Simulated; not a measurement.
# CrSBr: which magnetic order is lowest, part 2 of 2

Aim: find out whether CrSBr carries moments, and which collinear order costs least.

Plane-wave spin-polarised DFT; first run at PBE with U = 3.5 eV on Cr d; each input names its own settings.

So far, largest site moment (μB): step 2 (run 1 (ferro ++)) 2.94; step 3 (run 2 (antiferro +−)) 2.89.

## (4) Order 3, typed as antiferro q=(1/2,1/2,0) +−+−

Level of this step: PBE with U = 3.5 eV on Cr d; plane-wave spin-polarised DFT, collinear, default PAW files, self-consistent single point.

Wavevectors q are in fractions of the reciprocal vectors of the first cell as typed.

The shells start from the occupation matrices of the lowest run so far, in the hope that the orders share one orbital state.

The cell is doubled to 12 atoms to hold this order.

File input.yaml:

```yaml
crystal:
  lattice:
    - [7.08091228, 0.0, 0.0]
    - [3.54045614, 4.75547185, 0.0]
    - [0.0, 0.0, 8.39404235]
  atoms:
    - { symbol: Cr, position: [0.25, 0.0, 0.8787434], spin: 3.0 }
    - { symbol: Cr, position: [0.75, 0.0, 0.8787434], spin: -3.0 }
    - { symbol: Cr, position: [0.75, 0.5, 0.1212566], spin: 3.0 }
    - { symbol: Cr, position: [0.25, 0.5, 0.1212566], spin: -3.0 }
    - { symbol: S, position: [0.0, 0.5, 0.92950143] }
    - { symbol: S, position: [0.5, 0.5, 0.92950143] }
    - { symbol: S, position: [0.0, 0.0, 0.07049857] }
    - { symbol: S, position: [0.5, 0.0, 0.07049857] }
    - { symbol: Br, position: [0.0, 0.0, 0.66595786] }
    - { symbol: Br, position: [0.5, 0.0, 0.66595786] }
    - { symbol: Br, position: [0.0, 0.5, 0.33404214] }
    - { symbol: Br, position: [0.5, 0.5, 0.33404214] }
magnetization:
  spin_polarized: true
kpoints:
  mp_grid: { grid: [5, 6, 3] }
hamiltonian:
  xc: pbe
  hubbard:
    occupation_matrices:
      a0_more:
        matrix:
          - [0.8624, 0.0, 0.0, -0.2133, 0.0]
          - [0.0, 0.5312, 0.0, 0.0, 0.0]
          - [0.0, 0.0, 0.9813, 0.0, 0.0]
          - [-0.2133, 0.0, 0.0, 0.6224, 0.0]
          - [0.0, 0.0, 0.0, 0.0, 0.9875]
      a0_less:
        matrix:
          - [0.102, 0.0, 0.0, 0.0764, 0.0]
          - [0.0, 0.2507, 0.0, 0.0, 0.0]
          - [0.0, 0.0, 0.0604, 0.0, 0.0]
          - [0.0764, 0.0, 0.0, 0.2002, 0.0]
          - [0.0, 0.0, 0.0, 0.0, 0.0609]
      a1_more:
        matrix:
          - [0.8624, 0.0, 0.0, -0.2133, 0.0]
          - [0.0, 0.5312, 0.0, 0.0, 0.0]
          - [0.0, 0.0, 0.9813, 0.0, 0.0]
          - [-0.2133, 0.0, 0.0, 0.6224, 0.0]
          - [0.0, 0.0, 0.0, 0.0, 0.9875]
      a1_less:
        matrix:
          - [0.102, 0.0, 0.0, 0.0764, 0.0]
          - [0.0, 0.2507, 0.0, 0.0, 0.0]
          - [0.0, 0.0, 0.0604, 0.0, 0.0]
          - [0.0764, 0.0, 0.0, 0.2002, 0.0]
          - [0.0, 0.0, 0.0, 0.0, 0.0609]
    sites:
      - { site: 0, l: d, u_eff: 3.5, starting_ns: [{ spin: up, occupation_matrix: a0_more }, { spin: down, occupation_matrix: a0_less }] }
      - { site: 1, l: d, u_eff: 3.5, starting_ns: [{ spin: up, occupation_matrix: a0_less }, { spin: down, occupation_matrix: a0_more }] }
      - { site: 2, l: d, u_eff: 3.5, starting_ns: [{ spin: up, occupation_matrix: a1_more }, { spin: down, occupation_matrix: a1_less }] }
      - { site: 3, l: d, u_eff: 3.5, starting_ns: [{ spin: up, occupation_matrix: a1_less }, { spin: down, occupation_matrix: a1_more }] }
scf:
  occupations: { method: fermi_dirac, width: 0.1 }
  lower_state_search: "off"
checkpoint:
  write: ground.run
  compress: false
  write_wavefunctions: false
  write_every: 100000
```

Launch:

```sh
$ dft run input.yaml --threads 4 --pin off --max-ram 8192MiB --backend cpu --events-out ev --progress --plain --runs-dir out
```

Numbers of over 12 decimals in the logs are rounded to 6 here.

The program printed:

```text
[...]
Crystal: 12 atoms, lattice volume = 282.653 Å³
Basis set: ecut = 420 eV, 5493 PW (Γ)
Bands: 72, of which v1, the nominal top of the filled ones, is band 54 counted from 1 (53 counted from 0)
Symmetry: 4 space group operations
[...]
k-points: 32 of 90
[...]
Starting moments: Σ|m| = 12 μB on 4 of 12 sites
[...]
Free energy (F): -28252.778360 eV
[...]
Internal energy: -28252.777617 eV  (E = F + TS)
E sigma→0 (E₀):  -28252.777988 eV
Entropy (-TS):   -0.000742 eV (-0.062 meV/atom)
Fermi energy:    5.614368 eV
[...]
--- Specified on-site occupations, and those of the state reported ---
  electrons in the specified blocks: 18.6360 specified, 18.6005 found
[...]
Occupation matrices written to <dir>
[key lines of the parts left out:]
SCF converged after 17 iterations
Magnetization: 0.0000 μB (54.0000 up, 54.0000 down)
```

The job ended after 17 s (4 threads of Arm Neoverse V2, shared host; peak memory 1.6 GiB).

Site moment by atom:

```csv
atom,site moment (μB)
Cr1,2.89
Cr2,-2.89
Cr3,2.89
Cr4,-2.89
S5,0.00
S6,0.00
S7,0.00
S8,0.00
Br9,0.00
Br10,0.00
Br11,0.00
Br12,0.00
```

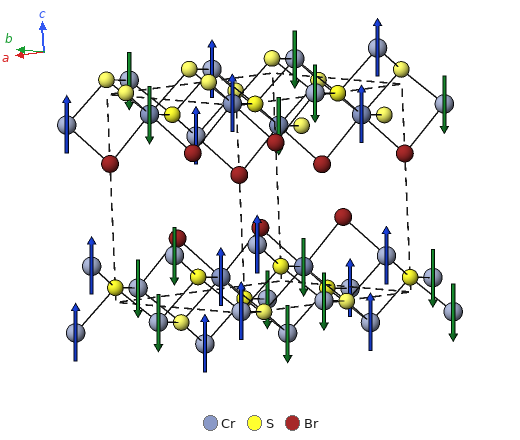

Site moment as arrows, the longest 2.89 μB. Up and down stand for the sign. Arrows give size and sign along the axis of quantisation, drawn up and down the page. The two directions have two colours. Some periodic images of atoms are drawn too.

The run ends antiferromagnetic, with moments up to 2.89 μB, 22.6 meV an atom above the first run in free energy.

## (5) Start 4: antiferro q=(0,1/2,0) +−+−

A self-consistent run from these starting moments shows which magnetic state they lead to.

The shells start from the occupation matrices of the lowest run so far, in the hope that the orders share one orbital state.

This order needs a doubled cell of 12 atoms.

This run holds the same structure in another cell (a 7.081 → 3.540 Å, b 5.929 → 9.511 Å, γ 53.3 → 90.0°).

input.yaml, the sections that differ from step 4:

```yaml
crystal:
  lattice:
    - [3.54045614, 0.0, 0.0]
    - [0.0, 9.5109437, 0.0]
    - [0.0, 0.0, 8.39404235]
  atoms:
    - { symbol: Cr, position: [0.5, 0.0, 0.8787434], spin: 3.0 }
    - { symbol: Cr, position: [0.5, 0.5, 0.8787434], spin: -3.0 }
    - { symbol: Cr, position: [0.0, 0.25, 0.1212566], spin: 3.0 }
    - { symbol: Cr, position: [0.0, 0.75, 0.1212566], spin: -3.0 }
    - { symbol: S, position: [0.5, 0.25, 0.92950143] }
    - { symbol: S, position: [0.5, 0.75, 0.92950143] }
    - { symbol: S, position: [0.0, 0.0, 0.07049857] }
    - { symbol: S, position: [0.0, 0.5, 0.07049857] }
    - { symbol: Br, position: [0.0, 0.0, 0.66595786] }
    - { symbol: Br, position: [0.0, 0.5, 0.66595786] }
    - { symbol: Br, position: [0.5, 0.25, 0.33404214] }
    - { symbol: Br, position: [0.5, 0.75, 0.33404214] }
kpoints:
  mp_grid: { grid: [8, 3, 4] }
# magnetization, hamiltonian, scf, checkpoint: as in step 4
```

The program printed:

```text
[...]
Crystal: 12 atoms, lattice volume = 282.653 Å³
Basis set: ecut = 420 eV, 5481 PW (Γ)
Bands: 72, of which v1, the nominal top of the filled ones, is band 54 counted from 1 (53 counted from 0)
Symmetry: 4 space group operations
[...]
k-points: 35 of 96
[...]
Starting moments: Σ|m| = 12 μB on 4 of 12 sites
[...]
Free energy (F): -28252.890727 eV
[...]
Internal energy: -28252.890071 eV  (E = F + TS)
E sigma→0 (E₀):  -28252.890399 eV
Entropy (-TS):   -0.000656 eV (-0.055 meV/atom)
Fermi energy:    5.657735 eV
[...]
--- Specified on-site occupations, and those of the state reported ---
  electrons in the specified blocks: 18.6360 specified, 18.6095 found
[...]
Occupation matrices written to <dir>
[key lines of the parts left out:]
SCF converged after 16 iterations
Magnetization: 0.0000 μB (54.0000 up, 54.0000 down)
```

Elapsed: 18 s, on 4 threads; peak memory 1.6 GiB.

The run ends antiferromagnetic, with moments up to 2.93 μB, 13.2 meV an atom above the first run in free energy.

## (6) Run 5 (antiferro q=(1/2,0,0) +−+−)

To compare like with like, the orbital state of the lowest run so far is carried over.

The cell is doubled to 12 atoms to hold this order.

This run holds the same structure in another cell (a 3.540 → 7.081 Å, b 9.511 → 4.755 Å).

input.yaml, the sections that differ from step 5:

```yaml
crystal:
  lattice:
    - [7.08091228, 0.0, 0.0]
    - [0.0, 4.75547185, 0.0]
    - [0.0, 0.0, 8.39404235]
  atoms:
    - { symbol: Cr, position: [0.25, 0.0, 0.8787434], spin: 3.0 }
    - { symbol: Cr, position: [0.75, 0.0, 0.8787434], spin: -3.0 }
    - { symbol: Cr, position: [0.0, 0.5, 0.1212566], spin: 3.0 }
    - { symbol: Cr, position: [0.5, 0.5, 0.1212566], spin: -3.0 }
    - { symbol: S, position: [0.25, 0.5, 0.92950143] }
    - { symbol: S, position: [0.75, 0.5, 0.92950143] }
    - { symbol: S, position: [0.0, 0.0, 0.07049857] }
    - { symbol: S, position: [0.5, 0.0, 0.07049857] }
    - { symbol: Br, position: [0.0, 0.0, 0.66595786] }
    - { symbol: Br, position: [0.5, 0.0, 0.66595786] }
    - { symbol: Br, position: [0.25, 0.5, 0.33404214] }
    - { symbol: Br, position: [0.75, 0.5, 0.33404214] }
kpoints:
  mp_grid: { grid: [4, 6, 4] }
# magnetization, hamiltonian, scf, checkpoint: as in step 5
```

The program printed:

```text
[...]
Crystal: 12 atoms, lattice volume = 282.653 Å³
Basis set: ecut = 420 eV, 5481 PW (Γ)
Bands: 72, of which v1, the nominal top of the filled ones, is band 54 counted from 1 (53 counted from 0)
Symmetry: 4 space group operations
[...]
k-points: 40 of 96
[...]
Starting moments: Σ|m| = 12 μB on 4 of 12 sites
[...]
Free energy (F): -28252.812336 eV
[...]
Internal energy: -28252.805795 eV  (E = F + TS)
E sigma→0 (E₀):  -28252.809066 eV
Entropy (-TS):   -0.006541 eV (-0.545 meV/atom)
Fermi energy:    5.374782 eV
[...]
--- Specified on-site occupations, and those of the state reported ---
  electrons in the specified blocks: 18.6360 specified, 18.6139 found
[...]
Occupation matrices written to <dir>
[key lines of the parts left out:]
SCF converged after 22 iterations
Magnetization: 0.0000 μB (54.0000 up, 54.0000 down)
```

The job ended after 27 s (4 threads; peak memory 1.8 GiB; 1.7 min of CPU time).

The run ends antiferromagnetic, with moments up to 2.88 μB, 19.7 meV an atom above the first run in free energy.

## (7) Ranking

Lowest of the starts tried; no proof of the ground state. Ranking, by row:

```csv
typed order,final state,order kept,energy over the lowest (meV an atom),energy (meV a magnetic atom),largest moment (μB),net moment (μB a cell),atoms
ferro ++,ferromagnetic,yes,0,0,2.942,6.001,6
"antiferro q=(0,1/2,0) +-+-",antiferromagnetic,yes,13.19,39.56,2.931,0,12
"antiferro q=(1/2,0,0) +-+-",antiferromagnetic,yes,19.72,59.16,2.877,0,12
antiferro +-,antiferromagnetic,yes,20.38,61.15,2.887,0,6
"antiferro q=(1/2,1/2,0) +-+-",antiferromagnetic,yes,22.55,67.65,2.89,0,12
```

## (8) Do the couplings give these energies?

Couplings from a run on the lowest state (constrained moments), the nearest shells, then any above a tenth of the largest J:

```csv
pair,distance (Å),mean J (meV),range within the shell (meV)
Cr–Cr,3.54,7.92,0
Cr–Cr,3.60,7.44,0
Cr–Cr,4.76,2.79,0
Cr–Cr,5.93,-0.133,0
Cr–Cr,6.16,0.0609,0
Cr–Cr,7.02,0.0287,0
Cr–Cr,7.08,-0.622,0
Cr–Cr,7.63,0.420,0
```

With E = −Σ J e·e over ordered pairs, summed pair by pair out to 11.94 Å, the orders cost (meV a magnetic atom):

```csv
typed order,self-consistent,from the couplings
ferro ++,0.0,0.0
"antiferro q=(0,1/2,0) +-+-",39.6,41.9
"antiferro q=(1/2,0,0) +-+-",59.2,62.5
antiferro +-,61.2,63.6
"antiferro q=(1/2,1/2,0) +-+-",67.7,74.7
```

## (9) What came out

| Quantity | Value |
| --- | --- |
| lowest state found | ferromagnetic (typed ferro ++) |
| largest site moment in that state | 2.94 μB |
| net moment a cell in that state | 6 μB |
| next state | antiferromagnetic, 39.6 meV a magnetic atom higher |

In words: Of the runs that finished, the ferromagnetic state from the start «ferro ++» lies lowest, with moments up to 2.94 μB, 40 meV a magnetic atom below the next, an antiferromagnetic state. The moments on Cr change by no more than 3 % between the orders, so they keep their size. The couplings rank the orders as the self-consistent runs do; the largest miss is 7.08 meV, on an order at 67.7 meV.

To bear in mind: The k meshes of the cells are not all equivalent, which blurs small differences. Only 5 distinct end states were reached, which is no proof of the ground state: further patterns and wavevectors are not in the ranking. Computed site moments are spin alone, inside a sphere; measured ones hold the orbital part as well. The cell is a computed entry of a database, at its computed volume; whether it is the phase that this substance takes at low temperature was not checked, so the results belong to this structure alone.

Calculation against experiment:

| quantity | measured | PBE with U = 3.5 eV on Cr d |
| --- | --- | --- |
| moment (Cr) (μB) | 3.09 | 2.94 (-4.8 %) |

Measured values from arxiv:2203.11785 (2022).

**Verdict.** The moment is off by -4.8 %. No cell relaxation is part of this session.

[Logs and program files are shortened in this print: banners, set-up blocks, solver, clock and traceback lines can be left out without a mark of their own.]

[Logs are printed without paths, hosts, clocks, repeated set-up lines and the standing remarks that a program may print on its own settings, such as how far it seeks lower states.]

[Hosts, paths, dates, database ids (printed as entryN), source tags and the programs' standing remarks are cut or masked in the printed files.]

[Where a cell is said to come from a database of computed structures, the database is the Materials Project.]
